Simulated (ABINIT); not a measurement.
# CsBr (Pm-3m): a self-consistent loop beyond G0W0, cycle by cycle, part 3 of 3

Aim: iterate the self-energy on CsBr (Pm-3m) and follow the gap from cycle to cycle.

ABINIT 10.8.3; PBE and many-body steps on it, plane waves. Known limits of the many-body steps: not at the basis limit; no spin-orbit coupling; coarse k mesh.

So far. Step 10 (evGW, cycle 1): Against G0W0 in ABINIT (2×2×2 mesh, 60 bands, screening to 106.1 eV, Godby-Needs plasmon pole), the gap moves by +0.705 eV. Step 13 (evGW, cycle 2): Against the cycle before, the gap moves by +0.059 eV.

The database entry behind the starting cell differs from later determinations by our own check (0.1 to 0.3 % short, probably kX units), so it need not match the best structure at ambient conditions.

### Step 15. Screening, 2×2×2 mesh, 60 bands, screening to 106.1 eV

This step: RPA screening on PBE from quasiparticle energies, plane waves, norm-conserving pseudopotentials.

Input file run.abi:

```
acell 3*1.0 Angstrom
rprim 
  4.286000000000 0.000000000000 0.000000000000
  0.000000000000 4.286000000000 0.000000000000
  0.000000000000 0.000000000000 4.286000000000
ntypat 2
znucl 55 35
natom 2
typat 1 2
xred 
  0.000000000000 0.000000000000 0.000000000000
  0.500000000000 0.500000000000 0.500000000000
pp_dirpath "pseudos"
pseudos "Cs.upf, Br.upf"
ecut 19
ngkpt 2 2 2
nshiftk 1
shiftk 0 0 0
kptopt 1
chksymbreak 0
istwfk *1
occopt 1
irdwfk 1
optdriver 3
nband 60
ecuteps 3.9
inclvkb 2
awtr 1
symchi 1
irdqps 1
gwcalctyp 10
nqptdm 3
qptdm 
  0.5000000000 0.0000000000 0.0000000000
  0.5000000000 0.5000000000 0.0000000000
  0.5000000000 0.5000000000 0.5000000000
indata_prefix "in"
outdata_prefix "out"
tmpdata_prefix "tmp"
```

Input file mrgscr.stdin:

```
2
merged
q0_SCR
out_SCR
1
```

Started as:

```bash
OMP_NUM_THREADS=1 mpirun -n 4 abinit run.abi > log; mrgscr < mrgscr.stdin
```

Log:

```text
.Version 10.8.3 of ABINIT. v10.8.2 released Aug 2026.

 Symmetries : space group Pm -3 m (#221); Bravais cP (primitive cubic)
[... echo of the input left out ...]
== DATASET  1 ==================================================================
-   mpi_nproc: 4, omp_nthreads: 1 (-1 if OMP is not activated)

--- !DatasetInfo
iteration_state: {dtset: 1, }
dimensions: {natom: 2, nkpt: 4, mband: 60, nsppol: 1, nspinor: 1, nspden: 1, mpw: 2176, }
cutoff_energies: {ecut:  19.0, pawecutdg:  -1.0, }
[...]
q-point number  1        q = ( 0.500000, 0.000000, 0.000000) [r.l.u.]
--------------------------------------------------------------------------------
[... chi0 elements left out ...]
  Average fulfillment of the sum rule on Im[epsilon] for q-point    2 :     94.91  [%]

--------------------------------------------------------------------------------
  q-point number  2        q = ( 0.500000, 0.500000, 0.000000) [r.l.u.]
--------------------------------------------------------------------------------
[... chi0 elements left out ...]
  Average fulfillment of the sum rule on Im[epsilon] for q-point    3 :     88.81  [%]

 [... 1 further q-points ...]
```

The job ended after 4.3 s (4 MPI ranks of Arm Neoverse N1, shared host; peak memory 0.19 GiB).

Numbers from this step:

| Item | Value |
| --- | --- |
| plasma frequency | 16.74 eV |
| plane waves in the screening matrix | 179 |

This screening reads the quasiparticle levels of the cycle before.

### Step 16. evGW, cycle 3

This step: evGW on PBE, plane waves, norm-conserving pseudopotentials.

run.abi: that of step 15 with these lines changed.

```diff
@@ -23,12 +23,10 @@
 irdwfk 1
-optdriver 3
+optdriver 4
 nband 60
-ecuteps 3.9
-inclvkb 2
-awtr 1
-symchi 1
-irdqps 1
 gwcalctyp 10
-nqptdm 3
-qptdm 
+ecutsigx 19
+symsigma 1
+nkptgw 4
+kptgw 
+  0.0000000000 0.0000000000 0.0000000000
   0.5000000000 0.0000000000 0.0000000000
@@ -36,2 +34,11 @@
   0.5000000000 0.5000000000 0.5000000000
+bdgw 
+  1 14
+  1 14
+  1 14
+  1 14
+ecuteps 3.9
+irdscr 1
+ppmodel 1
+irdqps 1
 indata_prefix "in"
```

Started as:

```bash
OMP_NUM_THREADS=1 mpirun -n 4 abinit run.abi > log
```

Log:

```text
.Version 10.8.3 of ABINIT. v10.8.2 released Aug 2026.

 Symmetries : space group Pm -3 m (#221); Bravais cP (primitive cubic)
[... echo of the input left out ...]
== DATASET  1 ==================================================================
-   mpi_nproc: 4, omp_nthreads: 1 (-1 if OMP is not activated)

--- !DatasetInfo
iteration_state: {dtset: 1, }
dimensions: {natom: 2, nkpt: 4, mband: 60, nsppol: 1, nspinor: 1, nspden: 1, mpw: 2176, }
cutoff_energies: {ecut:  19.0, pawecutdg:  -1.0, }
[...]
.  kptgw no:  2; Maximum DeltaE = (   0.049   0.112) for band index:  1
.  kptgw no:  3; Maximum DeltaE = (  -0.043   0.029) for band index:  1
.  kptgw no:  4; Maximum DeltaE = (  -0.195   0.012) for band index:  2

== END DATASET(S) ==============================================================
================================================================================

 -outvars: echo values of variables after computation  --------
           etotal      0.0000000000E+00
            nband          60
             nkpt           4
          spgroup         221
 [... the other variables as echoed above ...]

 Calculation completed.
```

The job ended after 16 s (4 MPI ranks; peak memory 0.42 GiB).

This step gave:

```yaml
quasiparticle_gap_on_the_mesh: 7.004 eV
gap_of_the_density_functional_on_the_mesh: 4.527 eV
k_of_the_valence_top: 0, 0, 0
k_of_the_conduction_bottom: 0, 0, 0
least_direct_quasiparticle_gap_on_the_computed_points: 7.004 eV
```

Against the cycle before, the gap moves by +0.007 eV.

### Step 17. Side by side

Times are wall times on 4 MPI ranks of Arm Neoverse N1, shared host, good to a factor of about two. A run's time includes the screening step that it read.

```
           run   mesh  bands  screening cutoff (eV)  DFT gap (eV)  gap on the mesh (eV)  direct (eV)  ε∞ used   time
          G0W0  2×2×2     60                  106.1         4.527                 6.233        6.233     3.47  9.8 s
evGW0, cycle 1  2×2×2     60                  106.1         4.527                 6.578        6.578     3.47   22 s
evGW0, cycle 2  2×2×2     60                  106.1         4.527                 6.495        6.495     3.47   22 s
evGW0, cycle 3  2×2×2     60                  106.1         4.527                 6.499        6.499     3.47   22 s
 evGW, cycle 1  2×2×2     60                  106.1         4.527                 6.938        6.938     2.93   25 s
 evGW, cycle 2  2×2×2     60                  106.1         4.527                 6.997        6.997     2.86   25 s
 evGW, cycle 3  2×2×2     60                  106.1         4.527                 7.004        7.004     2.85   25 s
```

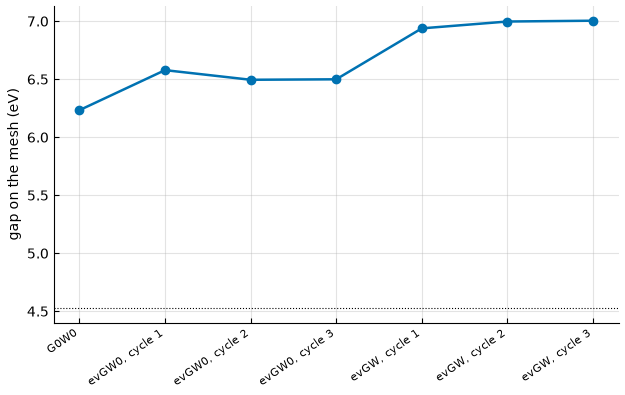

The gap through the cycles; the dotted line is the starting gap.

### Step 18. Summary of results

- G0W0: 6.233 eV
- evGW0, cycle 1: 6.578 eV
- evGW0, cycle 2: 6.495 eV
- evGW0, cycle 3: 6.499 eV
- evGW, cycle 1: 6.938 eV
- evGW, cycle 2: 6.997 eV
- evGW, cycle 3: 7.004 eV
- known limits: not at the basis limit; no spin-orbit coupling; coarse k mesh

**Reading.** Only the bands that the input lists are updated; the others, empty or deep, keep the functional's energies or take a rigid shift. The evGW loop starts from the last levels of evGW0, so its cycles and time come on top of those. evGW0 ends at 6.50 eV, +0.27 eV from G0W0, after 3 cycles that took 49 s beside the first screening; the last moved the gap by 0.004 eV. evGW ends at 7.00 eV, +0.77 eV from G0W0, after 3 cycles that took 75 s beside the first screening; the last moved the gap by 0.007 eV. The first cycle of evGW0 takes the full correction, without the factor Z, so it overshoots the one-shot value. Bands and cutoff are finite, so the gap is not at the basis limit. The miss can reach some tenths of an eV and take either sign; the mesh is an error of its own. The 2×2×2 mesh is coarse for this cell, which bears on the long-range parts of exchange and screening. In the updated screening the q = 0 part is built from Kohn-Sham bands under a rigid shift, the other q from the quasiparticle levels. The many-body steps are scalar-relativistic: spin-orbit coupling is not in them.

[Paths, hosts, dates, memory and timing lines, banners, echoed tables and standing remarks are left out of the program output.]

[Logs are printed without paths, hosts, clocks, repeated set-up lines and the standing remarks that a program may print on its own settings, such as how far it seeks lower states.]

[Runs of the session that timed out or met a known fault of the program may be left out.]

[Hosts, paths, dates, database ids (printed as entryN), source tags and the programs' standing remarks are cut or masked in the printed files.]

[G0W0 gaps are taken among the corrected bands and points alone; a level outside them can change the order at an edge.]

[Where the unnamed code stands beside ABINIT at settings called matched, ABINIT's density can come from a denser mesh and the files from another edition; pairs whose starting gaps differed by over 0.03 eV were left out, so agreement reads better than it is.]
